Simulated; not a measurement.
## Single-point calculation of Ti₂O

System: Ti₂O (3 atoms in the cell).
Method: DFT PBEsol, scalar-relativistic, plane waves, PAW, no spin polarisation.

The structure derives from an entry of the Crystallography Open Database. It belongs to a series of runs on one base structure; here: states by energy: transport at constant relaxation time. Figures and captions count atoms from 1; the log counts them from 0 in places.

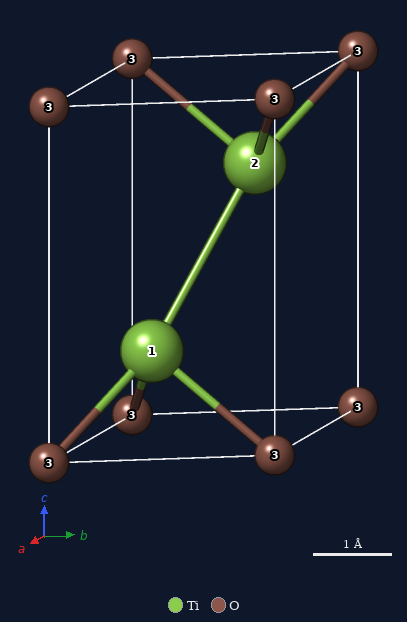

*The structure (ball-and-stick view of the cell of the calculation, seen slightly off an axis; atoms are numbered from 1 in the order of the input).*

**Input**
```yaml
crystal:
  lattice:
    - [2.9533177977, 0.0, 0.0]
    - [-1.4766588989, 2.5576482383, 0.0]
    - [0.0, 0.0, 4.7292180358]
  atoms:
    - { symbol: Ti, position: [0.6666666667, 0.3333333333, 0.2620928277] }
    - { symbol: Ti, position: [0.3333333333, 0.6666666667, 0.7379071723] }
    - { symbol: O, position: [0.0, 0.0, 0.0] }
basis:
  ecutwfc: 420
kpoints:
  mp_grid: { grid: [18, 18, 10] }
hamiltonian:
  xc: pbesol
scf:
  occupations: { method: fermi_dirac, width: 0.15 }
output:
  eigenvalues: true
  states_by_energy: {}
checkpoint:
  read: start.run
  write: ck
  compress: false
  write_wavefunctions: false
  write_every: 100000
```

Hardware: 1 thread of Arm Neoverse V2, 24 GiB of memory available, shared host.

Command:
```bash
dft run input.yaml --threads 1 --pin off --max-ram 3072MiB --backend cpu --events-out ev --progress --plain --runs-dir out
```

**What the program printed**
```
Warning: checkpoint.read: basis.xc_grid differs: saved 2, current 1 (points along each axis for each point of the dense box; where the key is left out runs that use forces, runs that use the stress, dielectric runs by a finite field, finite-displacement phonons, runs of phonons.displacement_patterns under a GGA or a meta-GGA, phonons by method: dfpt, dielectric runs by the response, runs on support functions, runs on PAW files under a meta-GGA or a hybrid on one, runs at kind: all_electron or under a hybrid on a GGA, runs under a text's formulas of a gradient, and runs on PAW files that evaluate rPW86 or Becke's exchange or LYP's correlation can take a finer level, which can go by the root key accuracy; a number is taken as typed: the saved number, typed, holds this deck to the state's level, where the deck is accepted there); the SCF iterates at this deck's level from the saved density; a trajectory continued from that state goes on on another energy surface; basis.xc_grid: 2, typed and accepted, keeps it on the saved one
band count auto-derived: 20 (N_el = 30.0; filled up to band 15; 19 by the electrons, moments and atoms)
Engine: dft, aarch64-unknown-linux-gnu
Pseudopotentials: kind: paw
Pseudopotential: Ti, paw, valence charge 12, recommended cutoff 420 eV (normal), Ti.paw
Pseudopotential: O, paw, valence charge 6, recommended cutoff 420 eV (normal), O.paw
Functional definition: PBEsol
  exchange = pbesol_x
  correlation = pbesol_c
Crystal: 3 atoms, lattice volume = 35.722 Å³
Basis set: ecut = 420 eV, 687 PW (Γ)
Bands: 20, of which v1, the nominal top of the filled ones, is band 15 counted from 1 (14 counted from 0)
Symmetry: 12 space group operations
Space group: P-3m1 (ITA 164), of the structure as read, at distance tolerance 3.3e-5 Å
k-points: 330 of 3240
Non-local potential: Ti, projectors of the file, l = 0: 3, l = 1: 2, l = 2: 3, l = 3: 1
Non-local potential: O, projectors of the file, l = 0: 2, l = 1: 2, l = 2: 1
PAW form: soft (Blöchl's): semilocal exchange-correlation on the pseudo side does not see the compensation charge
PAW frozen core: Ti, regenerated for the run's functional, and the local potential with it (the file was generated under x = pbe(κ = 0.804, μ = 0.2195149727645171), c = pbe(β = 0.06672455060314922))
PAW frozen core: O, regenerated for the run's functional, and the local potential with it (the file was generated under x = pbe(κ = 0.804, μ = 0.2195149727645171), c = pbe(β = 0.06672455060314922))
PAW one-centre angular grid: Ti, 590 points (default); XC on 64 Gauss nodes
PAW one-centre angular grid: O, 110 points (default); XC on 64 Gauss nodes
Initial density: read from a saved state, or passed on in memory by an earlier SCF of this step, an earlier step, the calling program or the single point that the run made first
Initial wavefunctions: pseudopotential atomic-orbital guess
Functional: x = pbesol(κ = 0.804, μ = 0.12345679012345678), c = pbesol(β = 0.046)
iter 1 solved again at ethr=5.65e-9 eV; its pass at ethr=3.10e-3 eV (dr2=1.69e-6 eV) is discarded
SCF iter   1: F=—  HF=-5511.866031 eV  |F-HF|=—  |Δ(HF+E_count)|=         —  Δρ=6.32e-7  dr2=6.21e-11  ethr=5.65e-9  ⟨swp⟩=2.8  Hψ=43062  notcnv=0
preconditioner: auto → none  [metal: Δε(μ)=0.013 eV  Ē_g=8.468 eV  σ=0.150 eV  W_gap=0.02  n_scr=8 (ndim 8)  ℏωp=23.2 eV  f_vac=0.000  D(μ)=1.26/eV (n_scr^D=8)]
iter 2 did not close the SCF: its close was put off for the readings that it lacked (scf_convergence_deferred on its scf_iter line)
SCF iter   2: F=-5511.866031 eV  HF=-5511.866031 eV  |F-HF|=9.09e-13  |Δ(HF+E_count)|=   1.99e-8  Δρ=3.04e-7  dr2=1.39e-11  ethr=1.00e-12  ⟨swp⟩=2.0  Hψ=11994  notcnv=0
iter 3 did not close the SCF: its close was put off for the readings that it lacked (scf_convergence_deferred on its scf_iter line)
SCF iter   3: F=-5511.866031 eV  HF=-5511.866031 eV  |F-HF|=1.82e-12  |Δ(HF+E_count)|=  6.37e-12  Δρ=1.18e-7  dr2=3.61e-12  ethr=1.00e-12  ⟨swp⟩=1.0  Hψ=6600  notcnv=0
iter 4 did not close the SCF: its close was put off for the readings that it lacked (scf_convergence_deferred on its scf_iter line)
SCF iter   4: F=-5511.866031 eV  HF=-5511.866031 eV  |F-HF|=0.00e0  |Δ(HF+E_count)|=    0.00e0  Δρ=4.41e-8  dr2=1.62e-13  ethr=1.00e-12  ⟨swp⟩=1.0  Hψ=6600  notcnv=0
iter 5 did not close the SCF: its close was put off for the readings that it lacked (scf_convergence_deferred on its scf_iter line)
SCF iter   5: F=-5511.866031 eV  HF=-5511.866031 eV  |F-HF|=0.00e0  |Δ(HF+E_count)|=    0.00e0  Δρ=1.01e-8  dr2=6.63e-14  ethr=1.00e-12  ⟨swp⟩=1.0  Hψ=6600  notcnv=0
SCF iter   6: F=-5511.866031 eV  HF=-5511.866031 eV  |F-HF|=9.09e-13  |Δ(HF+E_count)|=  9.09e-13  Δρ=1.70e-9  dr2=8.43e-16  ethr=1.00e-12  ⟨swp⟩=1.0  Hψ=14520  notcnv=0
SCF 1 converged in 6 iterations: F = -5511.866031 eV  dr2 = 8.43e-16
  greatest PAW one-centre occupation: 0.999 electrons in one spin orbital (limit 2), on the Ti atom at site 1 (counted from 0), in its partial waves of l = 0
```

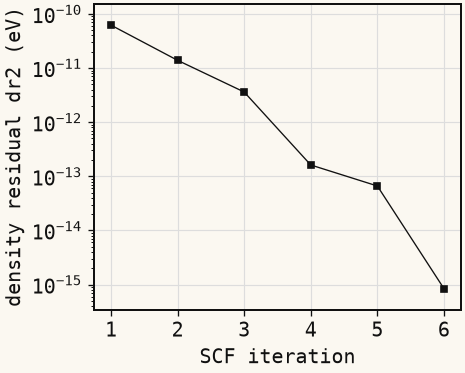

*Convergence of the self-consistent field: density residual dr2 against the SCF iteration.*

The residual falls at every step.

```
NSCF: frozen V_eff on 8 k-points
SCF converged after 6 iterations
Free energy (F): -5511.866031 eV
Harris-Foulkes:  -5511.866031 eV  (|F-HF|=9.09e-13)
Internal energy: -5511.765572 eV  (E = F + TS)
E sigma→0 (E₀):  -5511.815801 eV
Entropy (-TS):   -0.100460 eV (-33.487 meV/atom)
Fermi energy:    15.525248 eV
--- Per-component energies (eV) ---
  E_band       = -253.795646
  E_kinetic    = 723.934752
  E_local      = -1753.759548  (includes V_loc(G=0)·N_el)
  E_nonlocal   = 65.966867
  E_hartree    = 712.984858
  E_xc         = -268.558030
  E_vxc        = -339.681839  (∫ρ·V_xc dr)
  E_paw        = -2197.211327  (= ΣΔE_a)
  E_vpaw       = -376.228183  (= ΣTr[D̂ρ^β])
  E_aug_tail   = 0.002589  (compensation charges beyond the density's cutoff)
  E_ewald      = -2795.439789
  E_core_change = 0.314057  (= ΣΔE_core)
  E_smearing   = -0.100460  (= −TS)
  E_closure    = 0.000000  (closes the sum)
  Σ components = -5511.866031   (vs F -5511.866031, Δ=0.00e0)
--- Band table (eV; the first three rows and the last of 330) ---
  k-point 0: bands = ["-41.3914", "-41.2542", "-18.1921", "-17.4999", "-17.4999", "-17.4117", "-17.4117", "-17.3848", "-5.6934", "7.6249", "9.1618", "9.1618", "11.8707", "15.5305", "15.7212", "16.1086", "16.1086", "16.5738", "16.5738", "16.7401"]
  k-point 1: bands = ["-41.3882", "-41.2575", "-18.1735", "-17.4981", "-17.4981", "-17.4135", "-17.4135", "-17.4058", "-5.6872", "7.5834", "9.1554", "9.1554", "11.9889", "15.2883", "15.9667", "16.0634", "16.0634", "16.5259", "16.5259", "16.9166"]
  k-point 2: bands = ["-41.3791", "-41.2668", "-18.1192", "-17.4932", "-17.4932", "-17.4664", "-17.4184", "-17.4184", "-5.6713", "7.4813", "9.1389", "9.1389", "12.3168", "14.9815", "15.9177", "15.9177", "16.2710", "16.6600", "16.6600", "17.1672"]
  k-point 329: bands = ["-41.2379", "-41.2379", "-17.9476", "-17.9476", "-17.8778", "-17.8336", "-17.4922", "-17.4922", "-5.2147", "7.6841", "7.6841", "8.4669", "14.2800", "14.7973", "14.7973", "16.6065", "16.6065", "16.8429", "18.4575", "18.4575"]
```

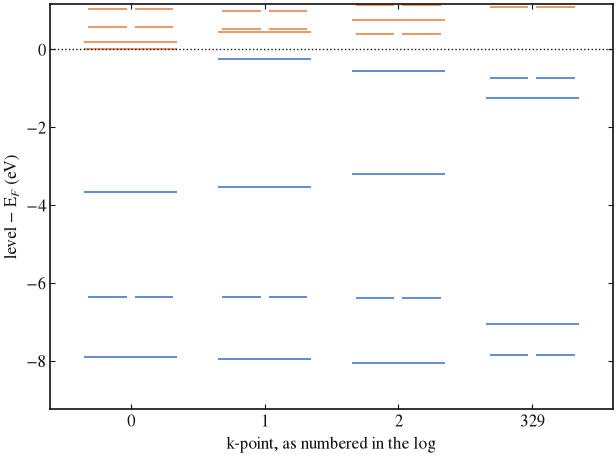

*Kohn–Sham levels near the Fermi level (dotted) at the few k-points that the log prints; levels within 0.02 eV of each other stand side by side.*

The system is metallic on the full mesh.

**Key numbers**

```csv
quantity,value
outcome,converged
space group (tolerance 0.01 Å),P-3m1 (164)
electrons treated,30
free energy,−5511.8660 eV
Fermi energy,15.525 eV
gap on the k-point mesh,none (metallic)
wall time,7.6 min
peak memory,1.1 GiB
```

**Notes**

Results for this metal are sensitive to the k-point mesh.
